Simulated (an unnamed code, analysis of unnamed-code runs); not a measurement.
# The hydrogen interstitial H_i (8-fold void) in SiO2 (P3_121) at charge +1, part 2 of 2

Wanted: the geometry of H_i (8-fold void) at charge +1 in SiO2 (P3_121), and the states that it brings. We take a cell of 72 host atoms with 1 H put in.

unnamed code; plane-wave PAW DFT, PBE; relaxation and single points of a defect supercell at fixed charge in a uniform background.

So far: The structure; Relaxation, PBE.

In doubt: warnings of the run leave room for a lower electronic state (step 2), so energies may not be the lowest and differences between runs may mislead.

### Step 2. Relaxation, PBE (continued)

Level of this step: plane-wave PAW DFT, PBE; relaxation of all atoms of a defect supercell at fixed charge in a uniform background; PAW set soft_1 (unnamed code).

The steps of the relaxation (22 of 34):

```csv
step,energy less that of the first step (eV),largest force component (eV/Å)
1,0.0000,4.6155
3,-3.8564,1.1132
4,-4.3966,1.9054
6,-6.7739,2.3596
7,-5.9126,12.8882
9,-7.1878,0.7104
10,-7.2585,0.4165
12,-7.3677,0.2547
14,-7.4181,0.2020
15,-7.4431,0.3105
17,-7.5248,0.3116
18,-7.5611,0.3217
20,-7.5736,0.0386
21,-7.5698,0.3188
23,-7.5764,0.0403
25,-7.5851,0.1997
26,-7.5949,0.5981
28,-7.6563,0.2737
29,-7.6632,0.1965
31,-7.6679,0.0859
32,-7.6689,0.0206
34,-7.6691,0.0033
```

Relaxation steps 7, 19, 21 were tried and not accepted.

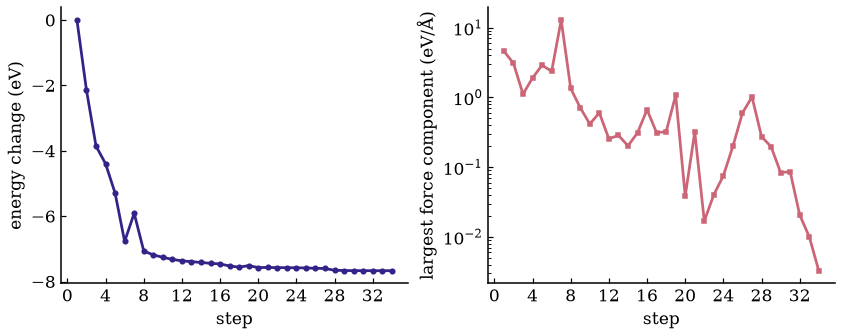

Energy and largest force along the relaxation.

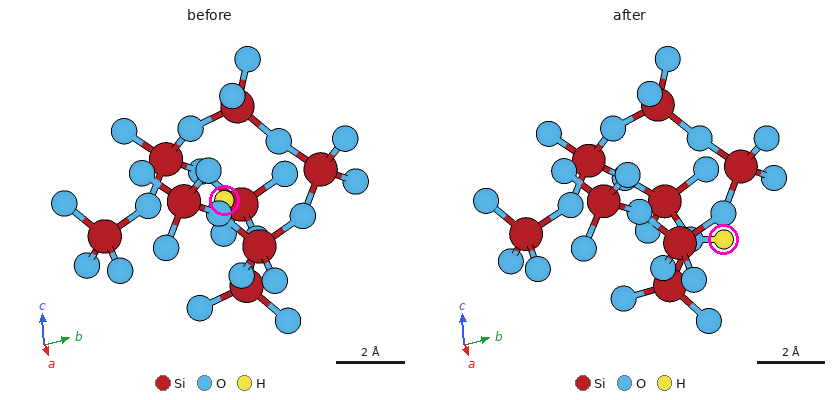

Before and after: the atoms that start within 5 Å of the centre. H73, which moves most, is ringed if it is among them.

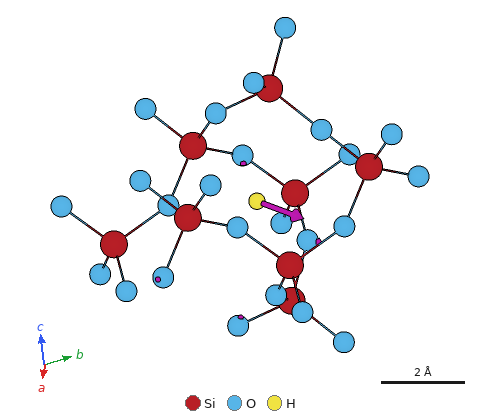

Displacements in the relaxation from the typed sites near the centre, scaled, the mean shift taken out; the longest in the cell stands for 3.36 Å.

The atoms that moved most (Å, from the sites as typed, ahead of the random displacement, the mean shift of all atoms taken out):

```csv
atom,dx,dy,dz,length
H73,-1.461,2.421,-1.812,3.359
O31,-0.037,-0.404,0.121,0.423
O54,-0.084,0.373,-0.118,0.400
O43,0.244,0.014,-0.154,0.289
O53,-0.196,0.081,0.166,0.269
O9,0.067,-0.251,0.044,0.263
O33,0.169,-0.121,0.137,0.249
O23,-0.157,-0.137,-0.098,0.231
```

The largest force component ends at 0.0033 eV/Å, within the tolerance of 0.01 eV/Å. The energy fell by 7.67 eV, counted from the randomly displaced start.

Neighbours of H73 at the end:

```csv
atom,distance (Å)
O54,1.013
O31,1.821
Si37,2.341
Si11,2.365
O41,2.542
O15,2.621
O71,2.682
Si29,2.829
```

Among the atoms that came to bonding distance: H73–O54 1.01 Å (from 2.38).

### Step 3. Single point on the relaxed structure

This run also reports how far each state near the gap is spread.

Input file qp1.point/input.yaml:

```yaml
crystal:
  checkpoint: "../qp1.relax_smeared.run"
  host: checkpoint
total_charge: 1
basis:
  ecutwfc: 420
  xc_grid: 2
hamiltonian:
  xc: pbe
  pseudopotentials: { kind: paw, paw: { folder: soft_1 } }
kpoints:
  mp_grid: { grid: [1, 1, 1] }
scf:
  occupations: { method: fermi_dirac, width: 0.01 }
  max_iter: 60
output:
  forces: true
  eigenvalues: true
  charged_corrections:
    epsilon: [2.49, 2.49, 2.52]
    static_epsilon: [4.64, 4.64, 4.86]
    defect_position: [1.0, 0.173454, 0.083333]
  eigenstates: { localisation: true }
  populations: true
  band_densities: [{ bands: [v1, v1] }, { bands: [c1, c1] }]
  write_density: true
  write_potential: true
  volumetric_format: npy
checkpoint:
  read: "../qp1.relax_smeared.run"
  write: "../qp1.point.run"
  compress: false
  write_wavefunctions: false
  write_every: 100000
```

Run with:

```
dft run input.yaml --threads 4 --pin off --max-ram 7536MiB --backend cpu --events-out ev --progress --plain --runs-dir out
```

Numbers of over 12 decimals in the logs are rounded to 6 here.

Output:

```text
[...]
crystal.checkpoint: the structure is that of <dir>, a `relax` run, at its step 34: its result, under pbe at a charge of 1 e; 73 atoms read, 0 with a starting moment; crystal.structure_sha256 for this input is
[...]
Crystal: 73 atoms, lattice volume = 962.188 Å³
Basis set: ecut = 420 eV, 18793 PW (Γ), exchange–correlation on 144×144×150 points (8 copies of the dense FFT grid, shifted against one another)
Bands: 265, of which v1, the nominal top of the filled ones, is band 192 counted from 1 (191 counted from 0)
Symmetry: 1 space group operations
[...]
k-points: 1
[...]
Stability of the state it starts from, as read at its close in the unpolarized treatment: not read negative (Ritz values of 1 − χ₀K, real part plus size of imaginary part, from 1.0 to 1.3, by its mixing steps under no symmetry)
[...]
SCF iter   1: F=—  HF=-42597.982580 eV  |F-HF|=—  |Δ(HF+E_count)|=         —  Δρ=1.73e-6  dr2=2.39e-8  ethr=1.96e-11  ⟨swp⟩=5.0  Hψ=631  notcnv=0
[...]
SCF iter   2: F=-42597.982580 eV  HF=-42597.982580 eV  |F-HF|=3.17e-9  |Δ(HF+E_count)|=  5.82e-11  Δρ=5.64e-7  dr2=3.62e-9  ethr=6.21e-12  ⟨swp⟩=9.0  Hψ=1599  notcnv=0
SCF 1 converged in 2 iterations: F = -42597.982580 eV  dr2 = 3.62e-9
[...]
SCF converged after 2 iterations
Free energy (F): -42597.982580 eV
[...]
Internal energy: -42597.982580 eV  (E = F + TS)
E sigma→0 (E₀):  -42597.982580 eV
Fermi energy:    4.807525 eV
[...]
--- Forces (eV/Å), atoms counted from 1 ---
  atom   1  Si    -0.00110644     0.00009487     0.00006955
  atom   2  Si     0.00252446     0.00112809     0.00153980
  [... 2 atoms left out ...]
  atom   5  O     -0.00004971     0.00023362     0.00027073
  atom   6  O      0.00000576     0.00136083    -0.00094398
  atom   7  O      0.00020006    -0.00011913    -0.00024735
  [... 5 atoms left out ...]
  atom  13  O     -0.00007577    -0.00019454    -0.00022868
  [... 25 atoms left out ...]
  atom  39  Si    -0.00085739    -0.00042987     0.00189304
  [... 3 atoms left out ...]
  atom  43  O      0.00078507     0.00032572    -0.00048259
  atom  44  O      0.00009531    -0.00042288    -0.00071430
  [... 9 atoms left out ...]
  atom  54  O     -0.00081640    -0.00001372     0.00094966
  [... 4 atoms left out ...]
  atom  59  O      0.00076203    -0.00132843    -0.00168890
  [... 14 atoms left out ...]
  max |Σ_I F_I| component: 1.23e-5 eV/Å
[...]
F Makov-Payne    = n/a  (the rows are of the electrons' constant alone; dft place-levels tells what screens the charge)
[...]
--- Band table (eV) ---
[...]
--- Löwdin populations: 73 sites ---
  site symbol       q [e]
     0     Si      2.2588
     1     Si      2.2627
  [... 2 atoms left out ...]
     4      O      6.7527
     5      O      6.7560
     6      O      6.7496
  [... 5 atoms left out ...]
    12      O      6.7420
  [... 25 atoms left out ...]
    38     Si      2.2577
  [... 3 atoms left out ...]
    42      O      6.7439
    43      O      6.7516
  [... 9 atoms left out ...]
    53      O      6.6321
  [... 4 atoms left out ...]
    58      O      6.7493
  [... 14 atoms left out ...]
  spilling = 0.013500 (of n_electrons = 384.000000)
--- Band densities, each state counted as filled ---
  window                                       electrons  max residual (eV)  cut levels
  bands: [v1, v1]                               2.000000             1.2e-9           0
  bands: [c1, c1]                               2.000000             2.7e-5           0
```

The job ended after 5 s (4 threads of Arm Neoverse V2, shared host; peak memory 1 GiB).

States next to the filling edge at the first k-point, on the run's own zero (eigenstates.tsv). The participation number counts the atoms that a state is spread over, of 73; bands count from 0.

```csv
spin,band,energy (eV),occupation,participation,largest share on,share
both,186,1.880,2.00,23.2,O70,0.08
both,187,1.929,2.00,30.0,O24,0.08
both,188,1.940,2.00,24.3,O22,0.08
both,189,2.020,2.00,29.4,O22,0.06
both,190,2.039,2.00,32.1,O26,0.07
both,191,2.052,2.00,23.6,O4,0.08
both,192,7.561,0.00,64.2,H73,0.03
both,193,9.252,0.00,32.1,O54,0.08
both,194,9.482,0.00,47.3,O43,0.04
both,195,9.697,0.00,39.5,O31,0.06
both,196,9.768,0.00,48.5,O5,0.04
```

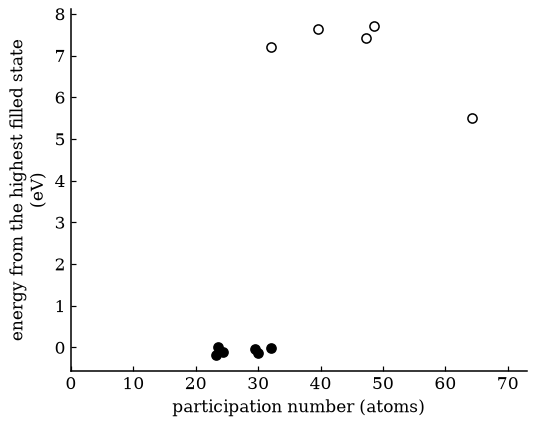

States next to the filling edge at the first k-point: energy against spread. Filled marks are occupied, open marks empty.

Under PBE at the zone centre alone, the highest filled state is spread over 24 of 73 atoms, and the lowest empty one, 5.51 eV above it, is spread over 64 of 73 atoms.

Valence electrons by atom (Löwdin), nearest atoms first, with the excess over far atoms of the same element, which can also hold differences between inequivalent host sites (the log counts sites from 0):

```csv
atom,distance from the centre (Å),electrons,excess
O13,2.18,6.742,-0.010
O59,2.32,6.749,-0.002
O44,2.35,6.752,0.000
O7,2.36,6.750,-0.002
Si39,2.40,2.258,-0.006
O6,2.45,6.756,0.004
Si1,2.46,2.259,-0.005
O43,2.50,6.744,-0.008
```

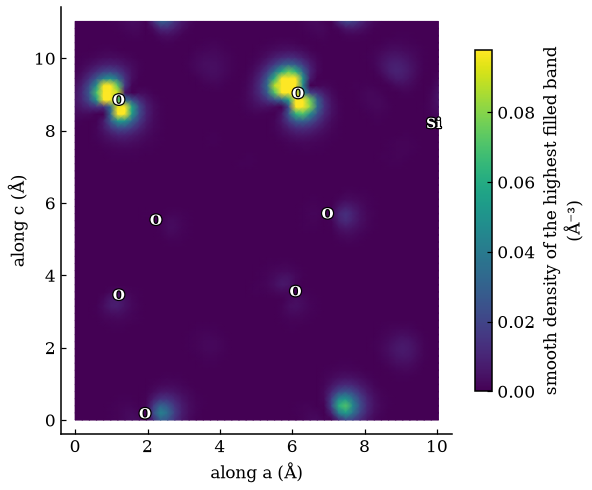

Smooth density of the highest filled band in the ac plane at fractional y = 0.173, through the centre, with atoms of O and Si within 0.45 Å of it.

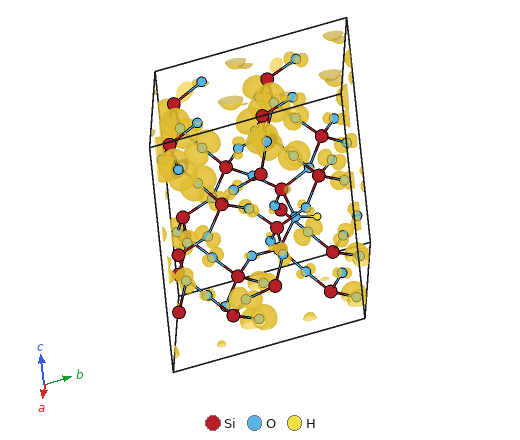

Surface of smooth density of the highest filled band = 0.011 Å⁻³, which holds about 70 % of the integral of its size. Bonds to atoms that aren't drawn are left out.

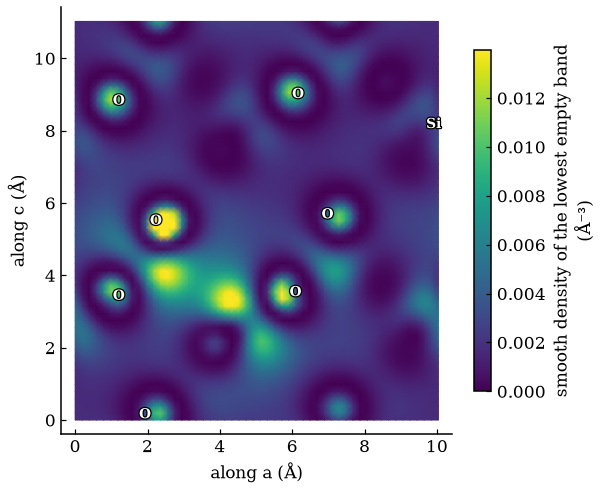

Smooth density of the lowest empty band in the ac plane at fractional y = 0.173, through the centre, with atoms of O and Si within 0.45 Å of it.

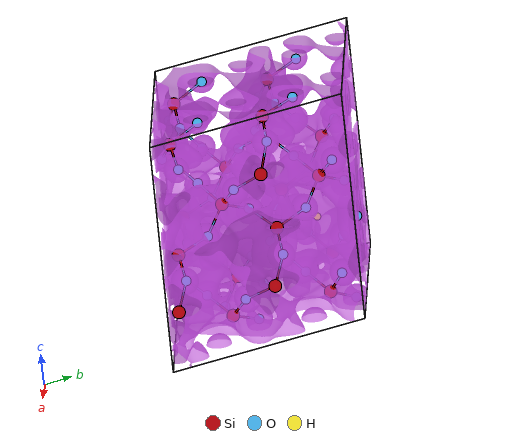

Surface of smooth density of the lowest empty band = 0.0018 Å⁻³, which holds about 70 % of the integral of its size. Bonds to atoms that aren't drawn are left out.

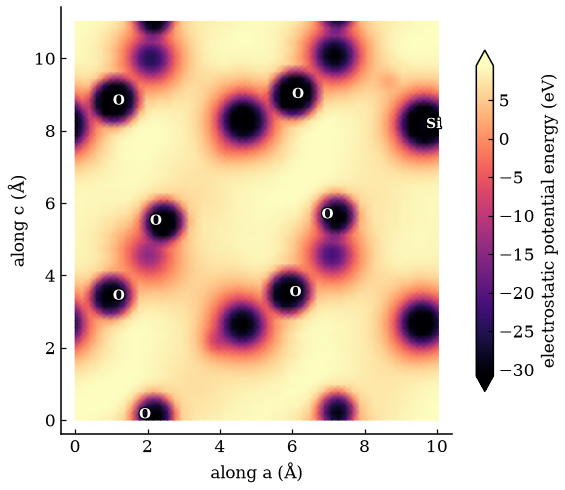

Electrostatic potential energy in the ac plane at fractional y = 0.173, through the centre, with atoms of O and Si within 0.45 Å of it. With pseudopotentials it is smooth inside the atoms' cores, unlike the true potential.

### Step 4. Summary of results

| Item | Value |
| --- | --- |
| charge | +1 |
| total moment | none, the run has no spin polarisation |
| energy gained in the first finished relaxation of this state as set up | 7.67 eV, from the start as set up |
| largest displacement from the places given at the start | 3.36 Å |
| neighbours of H73 | O 1.01, O 1.82, Si 2.34, Si 2.36, O 2.54, O 2.62 Å |
| highest filled state at the first k-point | spread over 24 of 73 atoms |
| lowest empty state at the first k-point | 5.51 eV above it, spread over 64 of 73 atoms |

**Reading.** At charge +1 the cell relaxes by 7.67 eV from its start (a figure that depends in part on that start) in its first finished relaxation; after the last one (PBE) atoms stand up to 3.36 Å from the places given at the start; at the first k-point the highest filled state is spread over 24 of 73 atoms and the lowest empty one lies 5.51 eV above it. The energy fell by 7.669 eV from the randomly displaced start; against the sites as typed, H73 ends farthest off, by 3.36 Å, once the mean shift is taken out. H73 ends 3.36 Å from where it was put, so the defect's name tells the start alone. Atoms in the farther half of the cell moved by 0.10 Å (median): the host may distort by itself, the coarse k-points may move its atoms, or the cell is too small for the defect's strain, so these moves and energies may not be those of an isolated defect. Keep in mind: sampling at the zone centre alone can move energies of charged and open-shell states by tenths of an eV or more in cells of this size; PBE makes the gap too small and tends to spread out bound carriers.

[Logs are printed without paths, hosts, clocks, repeated set-up lines and the standing remarks that a program may print on its own settings, such as how far it seeks lower states.]

[Hosts, paths, dates, database ids (printed as entryN), source tags and the programs' standing remarks are cut or masked in the printed files.]

[A defect's name tells the site on which it was built; relaxed atoms can leave that site.]

[For some hosts the program warned that the k-mesh of the response run may be too coarse for force constants and the static dielectric constant; such warnings are not shown here.]
